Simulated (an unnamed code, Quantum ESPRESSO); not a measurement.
# BN (F-43m): phonons by linear response, part 3 of 4

Wanted: phonon bands, density of states and zone-centre response of BN (F-43m).

Quantum ESPRESSO 7.5; DFT PBE, scalar-relativistic, plane waves, GBRV ultrasoft pseudopotentials.

So far, highest frequency (cm⁻¹): step 7 (dispersion) 1264. The relaxed cell has a = 3.623 Å (conventional setting).

**9. Modes with the sum rule**

A rigid shift of the crystal must cost nothing, but grids and finite bases break this; the acoustic sum rule is imposed before the matrix is diagonalised again. With Born charges the intensities follow, and the static dielectric tensor.

Input file dynmat.in:

```
&input
   fildyn = 'x.dyn1'
   asr = 'simple'
   fileig = 'dynmat.eig'
   lperm = .true.
/
```

Launch:

```bash
dynmat.x -in dynmat.in > dynmat.out
```

Numbers of over 12 decimals in the logs are rounded to 6 here.

The log of the run:

```text
[banner, memory and clock lines left out]
Program DYNMAT v.7.5

     Reading Dynamical Matrix from file x.dyn1
     ...Force constants read
     ...epsilon and Z* read
     A direction for q was not specified:TO-LO splitting will be absent

     Polarizability (A^3 units)
     multiply by 0.454102 for Clausius-Mossotti correction
         3.413380    0.000000    0.000000
         0.000000    3.413380    0.000000
         0.000000   -0.000000    3.413380

     IR activities are in (D/A)^2/amu units

# mode   [cm-1]    [THz]      IR
    1      0.00    0.0000    0.0000
    2      0.00    0.0000    0.0000
    3      0.00    0.0000    0.0000
    4   1027.33   30.7985   13.9081
    5   1027.33   30.7985   13.9081
    6   1027.33   30.7985   13.9081

Electronic dielectric permittivity tensor (relative, adimensional)
         4.606452    0.000000    0.000000
         0.000000    4.606452    0.000000
         0.000000   -0.000000    4.606452

 ... with zone-center polar mode contributions
         6.969588    0.000000    0.000000
         0.000000    6.969588    0.000000
         0.000000    0.000000    6.969588
```

Read from the output:

```
highest optical zone-centre mode (no LO-TO term) : 1027 cm⁻¹
lowest optical zone-centre mode                  : 1027 cm⁻¹
mean static dielectric constant                  : 6.970
```

Unit eigenvectors of the mass-weighted matrix after the sum rule; no LO-TO term. Modes at Γ, with each element's share of the kinetic energy:

```
mode  frequency (cm⁻¹)  symmetry  B %  N %
   1               0.0  acoustic   44   56
   2               0.0  acoustic   44   56
   3               0.0  acoustic   44   56
   4            1027.3        T2   56   44
   5            1027.3        T2   56   44
   6            1027.3        T2   56   44
```

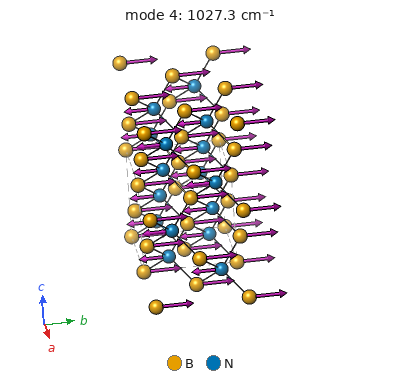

Displacement patterns of mode 4 at Γ; arrows are exaggerated. Bonds to atoms that aren't drawn are left out. 2×1×2 conventional cells are drawn. Some periodic images of atoms are drawn too.

Degenerate modes summed, no LO-TO term. Infrared lines, with heights relative to the strongest:

```
position (cm⁻¹)  lines merged  label  IR intensity, relative
           1027             3     T2                     100
```

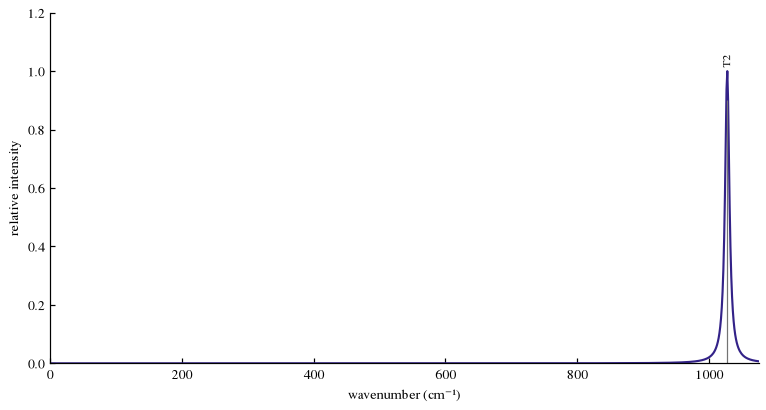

The infrared spectrum, broadened with Lorentzians of width 8 cm⁻¹; bars mark the lines.

Static dielectric tensor (ions relaxed, fixed cell):

```
6.97 0.00 0.00
0.00 6.97 0.00
0.00 0.00 6.97
```

The rule also moves an optical mode by 0.4 cm⁻¹.

**10. Sum rules set otherwise (asr no)**

Without the rule the raw error of the acoustic modes shows.

Input file dynmat.in:

```
&input
   fildyn = 'x.dyn1'
   asr = 'no'
   fileig = 'dynmat.eig'
   lperm = .true.
/
```

Launch:

```bash
dynmat.x -in dynmat.in > dynmat.out
```

The log of the run:

```text
[banner, memory and clock lines left out]
Program DYNMAT v.7.5

     Reading Dynamical Matrix from file x.dyn1
     ...Force constants read
     ...epsilon and Z* read
     A direction for q was not specified:TO-LO splitting will be absent

     Polarizability (A^3 units)
     multiply by 0.454102 for Clausius-Mossotti correction
         3.413380    0.000000    0.000000
         0.000000    3.413380    0.000000
         0.000000   -0.000000    3.413380

     IR activities are in (D/A)^2/amu units

# mode   [cm-1]    [THz]      IR
    1     26.32    0.7890    0.0000
    2     26.32    0.7890    0.0000
    3     26.32    0.7890    0.0000
    4   1027.73   30.8105   13.9067
    5   1027.73   30.8105   13.9067
    6   1027.73   30.8105   13.9067

Electronic dielectric permittivity tensor (relative, adimensional)
         4.606452    0.000000    0.000000
         0.000000    4.606452    0.000000
         0.000000   -0.000000    4.606452

 ... with zone-center polar mode contributions
         6.970151    0.000000    0.000000
         0.000000    6.970151    0.000000
         0.000000    0.000000    6.970151
```

Numbers from this step:

```
highest optical zone-centre mode (no LO-TO term) : 1028 cm⁻¹
lowest optical zone-centre mode                  : 1028 cm⁻¹
```

Zone-centre frequencies as printed; negative means imaginary. Modes:

```
mode  frequency (cm⁻¹)
   1             26.32
   2             26.32
   3             26.32
   4              1028
   5              1028
   6              1028
```

Against the first rule no mode moves by more than 26.4 cm⁻¹.

**11. Sum rules set otherwise: a sum rule for molecules or wires on a crystal**

This rule also removes rotations, which suits wires and not a crystal; it is tried to see the harm.

Input file dynmat.in:

```
&input
   fildyn = 'x.dyn1'
   asr = 'one-dim'
   fileig = 'dynmat.eig'
   lperm = .true.
/
```

Launch:

```bash
dynmat.x -in dynmat.in > dynmat.out
```

The log of the run:

```text
[banner, memory and clock lines left out]
Program DYNMAT v.7.5

     Reading Dynamical Matrix from file x.dyn1
     ...Force constants read
     ...epsilon and Z* read
asr rotation axis in 1D system=    3
     Acoustic Sum Rule: || Z*(ASR) - Z*(orig)|| =    2.712226E+00
     Acoustic Sum Rule: ||dyn(ASR) - dyn(orig)||=    9.753983E-01
     A direction for q was not specified:TO-LO splitting will be absent

     Polarizability (A^3 units)
     multiply by 0.454102 for Clausius-Mossotti correction
         3.413380    0.000000    0.000000
         0.000000    3.413380    0.000000
         0.000000   -0.000000    3.413380

     IR activities are in (D/A)^2/amu units

# mode   [cm-1]    [THz]      IR
    1     -0.00   -0.0000    0.0000
    2     -0.00   -0.0000    0.0000
    3      0.00    0.0000    0.0000
    4      0.00    0.0000    0.0000
    5   1027.67   30.8088   13.9081
    6   1027.67   30.8088   13.9081

Electronic dielectric permittivity tensor (relative, adimensional)
         4.606452    0.000000    0.000000
         0.000000    4.606452    0.000000
         0.000000   -0.000000    4.606452

 ... with zone-center polar mode contributions
         5.787232   -1.180780    0.000000
        -1.180780    5.787232    0.000000
         0.000000    0.000000    6.968012
```

The program raised no error, yet the settings are not those of a careful run.

The fault: a sum rule for molecules or wires on a crystal; 1 optical mode is projected out to zero frequency, as if it were a rotation, and the static dielectric tensor is spoilt.

For a crystal the rule has to be 'simple' or 'crystal'.

Zone-centre frequencies as printed; negative means imaginary. Modes:

```
mode  frequency (cm⁻¹)
   1                 0
   2                 0
   3                 0
   4                 0
   5              1028
   6              1028
```

**12. The LO-TO splitting (1 0 0)**

A longitudinal polar mode sets up a macroscopic field that stiffens it; the term hangs on the direction from which q goes to zero.

Input file dynmat.in:

```
&input
   fildyn = 'x.dyn1'
   asr = 'simple'
   fileig = 'dynmat.eig'
   q(1) = 1.0
   q(2) = 0.0
   q(3) = 0.0
/
```

Launch:

```bash
dynmat.x -in dynmat.in > dynmat.out
```

The log of the run:

```text
[banner, memory and clock lines left out]
Program DYNMAT v.7.5

     Reading Dynamical Matrix from file x.dyn1
     ...Force constants read
     ...epsilon and Z* read

     Polarizability (A^3 units)
     multiply by 0.454102 for Clausius-Mossotti correction
         3.413380    0.000000    0.000000
         0.000000    3.413380    0.000000
         0.000000   -0.000000    3.413380

     IR activities are in (D/A)^2/amu units

# mode   [cm-1]    [THz]      IR
    1     -0.00   -0.0000    0.0000
    2      0.00    0.0000    0.0000
    3      0.00    0.0000    0.0000
    4   1027.33   30.7985   13.9081
    5   1027.33   30.7985   13.9081
    6   1263.66   37.8835   13.9081
```

Numbers from this step:

```yaml
highest_mode_moved_by_the_lo_to_term: 1264 cm⁻¹
```

Zone-centre frequencies as printed; negative means imaginary. Modes:

```
mode  frequency (cm⁻¹)
   1                 0
   2                 0
   3                 0
   4              1027
   5              1027
   6              1264
```

The field moves one mode, from 1027 to 1264 cm⁻¹; the others stay.

**13. The dispersion under another sum rule (asr all)**

The sum rule corrects the force constants themselves, so it can shift branches at any wavevector, low ones most.

Input file matdyn.in:

```
&input
   asr = 'all'
   flfrc = 'x.fc'
   flfrq = 'x.freq'
   flvec = 'x.modes'
   q_in_band_form = .true.
   q_in_cryst_coord = .true.
/
8
  0.0000000   0.0000000   0.0000000   8  ! GAMMA
 -0.0000000   0.5000000   0.5000000   8  ! X
 -0.0000000   0.6250000   0.3750000   1  ! U
 -0.3750000   0.3750000  -0.0000000   8  ! K
  0.0000000   0.0000000   0.0000000   8  ! GAMMA
 -0.0000000   0.5000000   0.0000000   8  ! L
 -0.2500000   0.5000000   0.2500000   8  ! W
 -0.0000000   0.5000000   0.5000000   1  ! X
```

Launch:

```bash
matdyn.x -in matdyn.in > matdyn.out
```

The log of the run:

```text
[banner, memory and clock lines left out]
Program MATDYN v.7.5

 mass for atomic type   1 not given; uses mass from file x.fc
 mass for atomic type   2 not given; uses mass from file x.fc

     WARNING: To use asr = 'all' for infrared-active solids, i.e., solids with nonzero
     Born effective charge, one must set read_lr = .true. in the matdyn.x input. Also,
     the flfrc file must have been constructed with write_lr = .true. in the q2r.x input.
     If the system is infrared inactive and you have nonzero Born effective charge due to
     numerical noise, you can ignore this warning.

 Norm of the difference between old and new effective charges:    1.5177e-16

 Huang before:    1   1   1   2,   residual stress:  -0.000000
 Huang before:    1   1   1   3,   residual stress:   0.000000
 Huang before:    1   1   2   2,   residual stress:   1e-16
 Huang before:    1   1   2   3,   residual stress:   0.000000
 Huang before:    1   1   3   3,   residual stress:   1e-16
 Huang before:    1   2   1   3,   residual stress:   0.000000
 Huang before:    1   2   2   2,   residual stress:   0.000000
 Huang before:    1   2   2   3,   residual stress:  -0.000000
 Huang before:    1   2   3   3,   residual stress:   0.000000
 Huang before:    1   3   2   2,   residual stress:  -0.000000
 Huang before:    1   3   2   3,   residual stress:  -0.000000
 Huang before:    1   3   3   3,   residual stress:  -0.000000
 Huang before:    2   2   2   3,   residual stress:   0.000000
 Huang before:    2   2   3   3,   residual stress:   1e-16
 Huang before:    2   3   3   3,   residual stress:  -0.000000

 Norm of the difference between old and new force-constants:   0.00018212

   You are using asr="all", please consider citing C. Lin, S. Ponc\'e and N. Marzari, npj Comput Mater 8, 236 (2022).
```

At the labelled points the branches move by no more than 0.8 cm⁻¹. The log warns that this rule wants the long-range part of the force constants stored apart (write_lr, read_lr) in a polar crystal, which was not done.

**14. A changed mass**

Force constants don't depend on the masses, so an isotope effect costs no new response.

Input file matdyn.in:

```
&input
   asr = 'simple'
   flfrc = 'x.fc'
   flfrq = 'x.freq'
   flvec = 'x.modes'
   q_in_band_form = .true.
   q_in_cryst_coord = .true.
   amass(1) = 21.62
   amass(2) = 14.007
/
8
  0.0000000   0.0000000   0.0000000   8  ! GAMMA
 -0.0000000   0.5000000   0.5000000   8  ! X
 -0.0000000   0.6250000   0.3750000   1  ! U
 -0.3750000   0.3750000  -0.0000000   8  ! K
  0.0000000   0.0000000   0.0000000   8  ! GAMMA
 -0.0000000   0.5000000   0.0000000   8  ! L
 -0.2500000   0.5000000   0.2500000   8  ! W
 -0.0000000   0.5000000   0.5000000   1  ! X
```

Launch:

```bash
matdyn.x -in matdyn.in > matdyn.out
```

The log of the run:

```text
[banner, memory and clock lines left out]
Program MATDYN v.7.5
```

Matdyn.x, sum rule simple. Phonon branches along the path, in cm⁻¹:

```
    point  branch 1  branch 2  branch 3  branch 4  branch 5  branch 6
        Γ         0         0         0       870       870      1071
        X       535       535       806       815       815       999
        U       518       609       726       808       865       984
jump to K       518       609       726       808       865       984
        Γ         0         0         0       870       870      1071
        L       397       397       756       832       832      1004
        W       556       652       681       826       863       968
        X       535       535       806       815       815       999
```

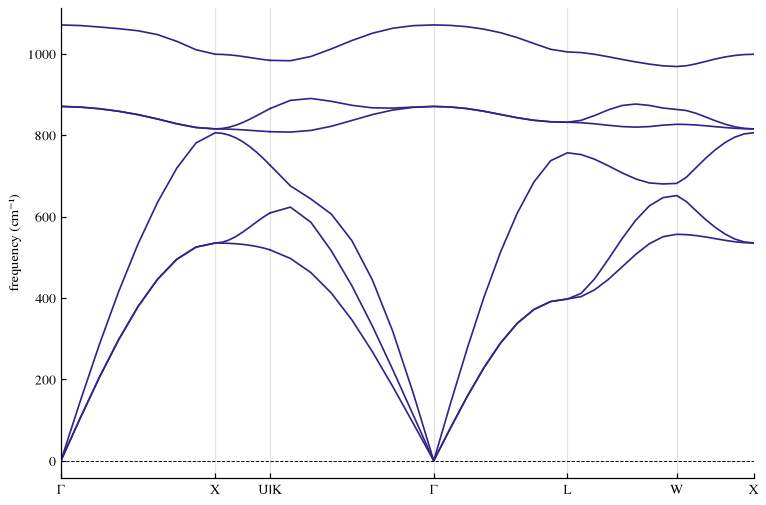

Phonon branches along the path.

The top of the path falls from 1264 to 1071 cm⁻¹, a ratio of 0.85; a mode of that atom alone would give 0.71.

[end of part 3 of 4]

[Host names and launcher messages were left out of these logs when they were recorded.]

[Logs are printed without paths, hosts, clocks, repeated set-up lines and the standing remarks that a program may print on its own settings, such as how far it seeks lower states.]

[Hosts, paths, dates, database ids (printed as entryN), source tags and the programs' standing remarks are cut or masked in the printed files.]
